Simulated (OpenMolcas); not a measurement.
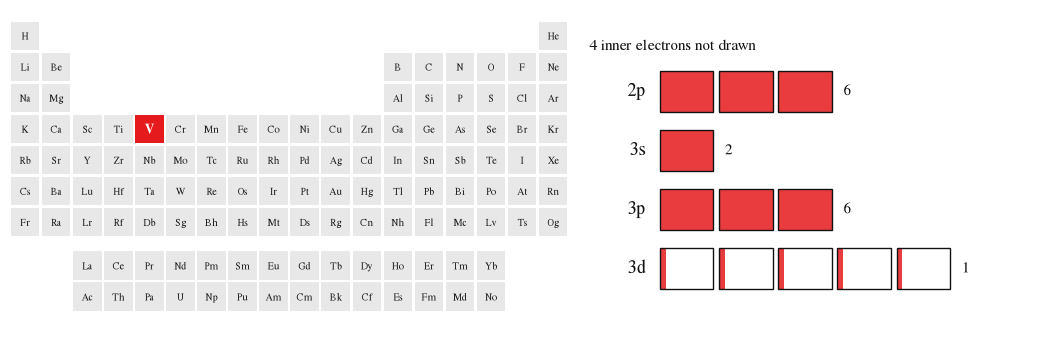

*Left, the place of vanadium in the periodic table; right, the outer shells of the leading configuration of the lowest level: a box for each of the 2l + 1 orbitals, shaded by the share of the shell that is filled, with the electron count at the right.*

**Multiconfigurational calculation, with input and output: V⁴⁺**

V⁴⁺, among 6 point charges of −1 e at 1.68 Å, octahedron (Oh), whose field is part of the energies. Computed at this level: state-averaged CASSCF, active space 1 electron in the shell 3d, basis ANO-RCC-VDZP, DKH2 scalar Hamiltonian, spin-orbit coupling by RASSI with atomic mean-field integrals (OpenMolcas).

**Input**
```
&GATEWAY
Coord
1

V 0.0 0.0 0.0
Basis=ANO-RCC-VDZP
Group=XYZ
NoMove
AngMom=0.0 0.0 0.0
AMFI
XField
3 Angstrom 0
1.680000 0.000000 0.000000 -1.000000
0.000000 1.680000 0.000000 -1.000000
0.000000 0.000000 1.680000 -1.000000
&SEWARD
&RASSCF
FileOrb=start.orb
Symmetry=1
Spin=2
nActEl=1 0 0
Inactive=3 6
Ras2=5 0
CIRoot=5 5 1
SDav=5
CIMx=300
Iter=120 100
PrWF=0.3
OrbListing=Nothing
MaxOrb=0
>>> COPY $Project.JobIph JOB001
&RASSI
NrOfJobIphs=1 5
1 2 3 4 5
IphNames
JOB001
EJob
SpinOrbit
DIPRint=1.0
SOCoupling=1000.0
Subsets=2
Property=9
'ANGMOM' 1 'ANGMOM' 2 'ANGMOM' 3 'MLTPL  1' 1 'MLTPL  1' 2 'MLTPL  1' 3
'AMFI' 1 'AMFI' 2 'AMFI' 3
SOProperty=3
'ANGMOM' 1 'ANGMOM' 2 'ANGMOM' 3
```

The file start.orb holds starting orbitals from an earlier step. A driver script formed the levels outside the program, from RASSI's spin-orbit matrix and the active-space energies, averaged over the components of each term or state.

Hardware: 1 thread of Arm Neoverse V2, 24 GiB of memory available, shared host.

Run as:
```bash
OMP_NUM_THREADS=1 MOLCAS_MEM=1689 MOLCAS_PROJECT=a pymolcas a.inp > a.log  # once for each step of the input, in one work folder
```

**Log (extracts)**
```
--- SEWARD ---
Basis set label: V.ANO-RCC...5S4P2D1F.

      Electronic valence basis set:
      ------------------
      Associated Effective Charge  23.000000 au
      Associated Actual Charge     23.000000 au
      Nuclear Model: Point charge

      Shell  nPrim  nBasis  Cartesian Spherical Contaminant
         s      21       5        X
         p      15       4        X
         d      10       2                 X
         f       6       1                 X
                  Relativistic Douglas-Kroll-Hess integrals:
                    - DKH order of Hamiltonian: 2
                    - DKH order of Properties : 0
                  Atomic mean-field integrals
--- RASSCF ---
Wave function specifications:
      -----------------------------

      Number of closed shell electrons          18
      Number of electrons in active shells       1
      Max number of holes in RAS1 space          0
      Max nr of electrons in RAS3 space          0
      Number of inactive orbitals                9
      Number of active orbitals                  5
      Number of secondary orbitals              20
      Spin quantum number                      0.5
      State symmetry                             1
Orbital specifications:
      -----------------------

      Symmetry species                           1   2
                                                ag  au
      Frozen orbitals                            0   0
      Inactive orbitals                          3   6
      Active orbitals                            5   0
      RAS1 orbitals                              0   0
      RAS2 orbitals                              5   0
      RAS3 orbitals                              0   0
      Secondary orbitals                         7  13
      Deleted orbitals                           0   0
      Number of basis functions                 15  19
      Number of CSFs                             5
      Number of root(s) required                 5
      Iter CI   SX   CI       RASSCF       Energy    max ROT     max BLB   max BLB  Level Ln srch  Step   QN
          iter iter root      energy       change     param      element    value   shift minimum  type update
 Nr of preliminary CI iterations:   1
        1   1    6    0  -951.98174657    0.00E+00  -3.23E-01*   6  12 2 -5.30E-01*  0.15   0.00    SX    NO
        2   1    5    0  -952.24533121   -2.64E-01*  1.03E-02    6  12 2  6.40E-02*  0.29   0.00    SX    NO
        3   1    4    0  -952.24720300   -1.87E-03*  4.52E-03    6   9 2  4.74E-03*  0.28   0.00    SX    NO
        4   1    4    0  -952.24723440   -3.14E-05*  4.43E-04    4  10 2  1.00E-03*  0.28   0.00    SX    NO
        5   1    3    0  -952.24723515   -7.49E-07*  6.88E-05    6   9 2  1.56E-04*  0.28   1.03    QN   YES
        6   1    3    0  -952.24723517   -2.08E-08* -1.27E-06    5   8 2  6.83E-06   0.28   1.03    QN   YES
        7   1    2    0  -952.24723517   -4.20E-11   2.47E-07    4  10 2 -5.05E-07   0.28   1.05    QN   YES
      Convergence after  7 iterations
        8   1    2    0  -952.24723517    0.00E+00   2.47E-07    1  10 2 -2.79E-08   0.28   1.05    QN   YES
      Natural orbitals and occupation numbers for root  1
      sym 1:   1.000000  -0.000000  -0.000000   0.000000   0.000000
      Natural orbitals and occupation numbers for root  2
      sym 1:  -0.000000   1.000000   0.000000  -0.000000   0.000000
      Natural orbitals and occupation numbers for root  3
      sym 1:   1.000000   0.000000  -0.000000   0.000000   0.000000
::    RASSCF root number  1 Total energy:   -952.25582794
::    RASSCF root number  2 Total energy:   -952.25582794
::    RASSCF root number  3 Total energy:   -952.25582794
::    RASSCF root number  4 Total energy:   -952.23434602
::    RASSCF root number  5 Total energy:   -952.23434602
--- RASSI ---
SPIN-FREE ENERGIES:
  (Shifted by EMIN (a.u.) =       -952.2558279390)

 SF State       Relative EMIN(au)   Rel lowest level(eV)    D:o, cm**(-1)      L_eff

     1             0.0000000000        0.0000000000              0.0000         2.0
     2             0.0000000000        0.0000000000              0.0000         2.0
     3             0.0000000000        0.0000000000              0.0000         2.0
     4             0.0214819235        0.5845529164           4714.7372         2.0
     5             0.0214819235        0.5845529164           4714.7372         2.0
     Dipole printing threshold changed to   1.00000000E+00
Eigenvalues of complex Hamiltonian:
   -----------------------------------
  (Shifted by EMIN (a.u.) =       -952.2558279390)

 SO State       Relative EMIN(au)   Rel lowest level(eV)    D:o, cm**(-1)     J-value

     1            -0.0006151003        0.0000000000              0.0000         1.0
     2            -0.0006151003        0.0000000000              0.0000         1.0
     3            -0.0006151003        0.0000000000              0.0000         1.8
     4            -0.0006151003        0.0000000000              0.0000         1.8
     5             0.0010701242        0.0458572943            369.8640         2.0
     6             0.0010701242        0.0458572943            369.8640         2.0
     7             0.0215619616        0.6034685965           4867.3025         1.2
     8             0.0215619616        0.6034685965           4867.3025         1.2
     9             0.0215619616        0.6034685965           4867.3025         2.2
    10             0.0215619616        0.6034685965           4867.3025         2.2
Weights of the five most important spin-orbit-free states for each spin-orbit state.

 SO State  Total energy (au)           Spin-free states, spin, and weights
 -------------------------------------------------------------------------------------------------------
    1        -0.000615       3 0.5  0.6642    1 0.5  0.1661    2 0.5  0.1661    5 0.5  0.0036    4 0.5  0.0000
    2        -0.000615       3 0.5  0.6642    1 0.5  0.1661    2 0.5  0.1661    5 0.5  0.0036    4 0.5  0.0000
    3        -0.000615       2 0.5  0.4982    1 0.5  0.4982    4 0.5  0.0036    3 0.5  0.0000    5 0.5  0.0000
    4        -0.000615       2 0.5  0.4982    1 0.5  0.4982    4 0.5  0.0036    3 0.5  0.0000    5 0.5  0.0000
    5         0.001070       2 0.5  0.3333    3 0.5  0.3333    1 0.5  0.3333    5 0.5  0.0000    4 0.5  0.0000
    6         0.001070       2 0.5  0.3333    3 0.5  0.3333    1 0.5  0.3333    5 0.5  0.0000    4 0.5  0.0000
    7         0.021562       5 0.5  0.9964    3 0.5  0.0024    1 0.5  0.0006    2 0.5  0.0006    4 0.5  0.0000
    8         0.021562       5 0.5  0.9964    3 0.5  0.0024    1 0.5  0.0006    2 0.5  0.0006    4 0.5  0.0000
    9         0.021562       4 0.5  0.9964    2 0.5  0.0018    1 0.5  0.0018    3 0.5  0.0000    5 0.5  0.0000
   10         0.021562       4 0.5  0.9964    2 0.5  0.0018    1 0.5  0.0018    3 0.5  0.0000    5 0.5  0.0000
 -------------------------------------------------------------------------------------------------------
```

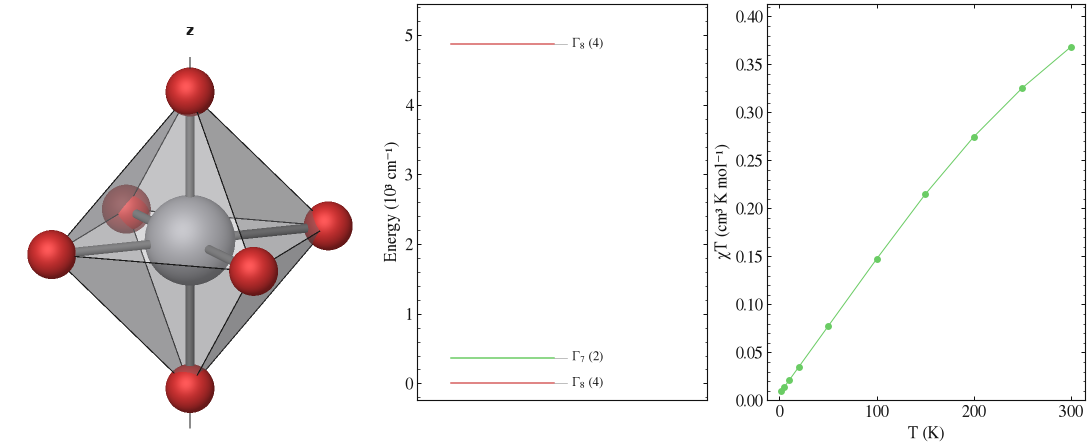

*V⁴⁺ (3d) among 6 point charges of −1 e at 1.68 Å, arranged as: octahedron (Oh), with its levels and susceptibility. Labels give the representation in O, Td, D4 or D3 as the site allows (double group for half-integer spin) where it could be assigned and, in brackets, the degeneracy; spin-free states, where drawn, share the zero of the spin-orbit levels. Powder susceptibility by Van Vleck's formula.*

The ground level is Γ₈, 4-fold degenerate, 100 % from states of spin multiplicity 2. The next level lies at 370 cm⁻¹ (Γ₇). χT is 0.00970 cm³ K mol⁻¹ at 2 K and 0.368 at 300 K, an effective moment of 1.72 μB.

**Key numbers**

- outcome: converged
- energy of the lowest spin-free term: −952.25583 hartree
- energy of the lowest spin-orbit level: −952.25644 hartree
- largest spread among components of a term: 0.0 cm⁻¹
- wall time: 1.3 s

**Notes**

Limits: point charges lack covalency, field too small at true ligand charges.
